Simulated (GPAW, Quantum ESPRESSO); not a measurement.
The O K edge of atom 3 in La2O3 (P-3m1), with 6 La at 2.72 Å (octahedral, site symmetry -3m), was computed in 2 ways: full core hole (charged cell) and no core hole. Program and functional: GPAW, PBE, without spin-orbit coupling, Gaussian full width 0.9 eV up to 4 eV, rising linearly to 3.5 eV at 25 eV; cells of 5 and 15 atoms (the run without a hole in the smaller).

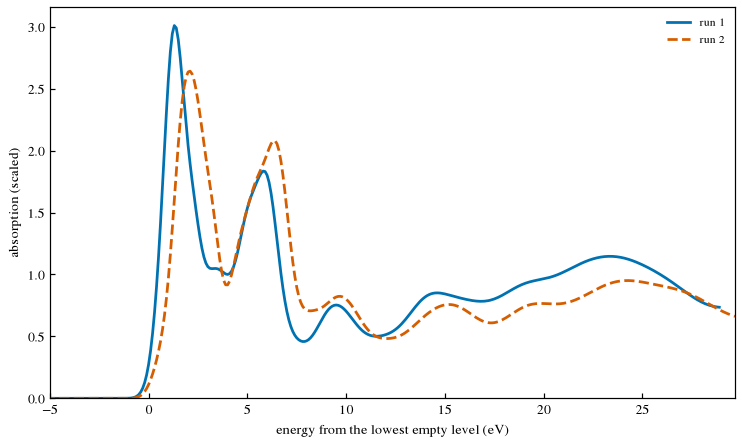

Each run is counted from its own lowest empty level or Fermi level and scaled to a mean of 1 over its first 20 eV.

Q: Which run is which?

Run 1: full core hole (charged cell) (area from −2 to 6 eV 9.4, main maxima 1.3 eV (3.01), 5.8 eV (1.83), 14.6 eV (0.85) and 23.4 eV (1.15)). Run 2: no core hole (area from −2 to 6 eV 9.0, main maxima 2.1 eV (2.64), 6.4 eV (2.08), 9.7 eV (0.82) and 15.2 eV (0.76)). With each curve scaled to its own mean, the area from −2 to 6 eV with the hole is 9.4 against 9.0, and the centre of weight from −1 to 20 eV moves by +0.3 eV (first and strongest maxima below 20 eV: 2.1 eV (2.64), 6.4 eV (2.08) and 9.7 eV (0.82) without the hole, 1.3 eV (3.01), 5.8 eV (1.83) and 14.6 eV (0.85) with it), while the pattern of peaks shifts by -0.6 eV; the shape changes all the same, by 38 % r.m.s.

Measured cost of the runs behind these results (GPAW, PBE, La2O3, cutoff 500 eV), all on 4 MPI ranks of Arm Neoverse V1, shared host:

| run | atoms | k-mesh | spectrum's k-mesh | empty bands | core hole | wall time |
| --- | --- | --- | --- | --- | --- | --- |
| SCF | 5 | 7×7×4 | – | – | – | 35 s |
| core-level spectrum | 5 | 7×7×4 | 5×5×3 | 62 | – | 48 s |
| core-level spectrum | 15 | 3×3×3 | 3×3×3 | 179 | FCH | 7.4 min |

[Hosts, paths, dates, database ids (printed as entryN), source tags and the programs' standing remarks are cut or masked in the printed files.]

[Lists of maxima count a maximum above −3 eV only where it reaches 4 % of the highest in the window and stands out from its surroundings by 2 % of it (1.5 % where it reaches 55 %); shoulders and weaker maxima are passed over, and of the rest the first, up to two pre-edge ones and the few strongest are named.]

[This study's Quantum ESPRESSO runs used version 7.5.]
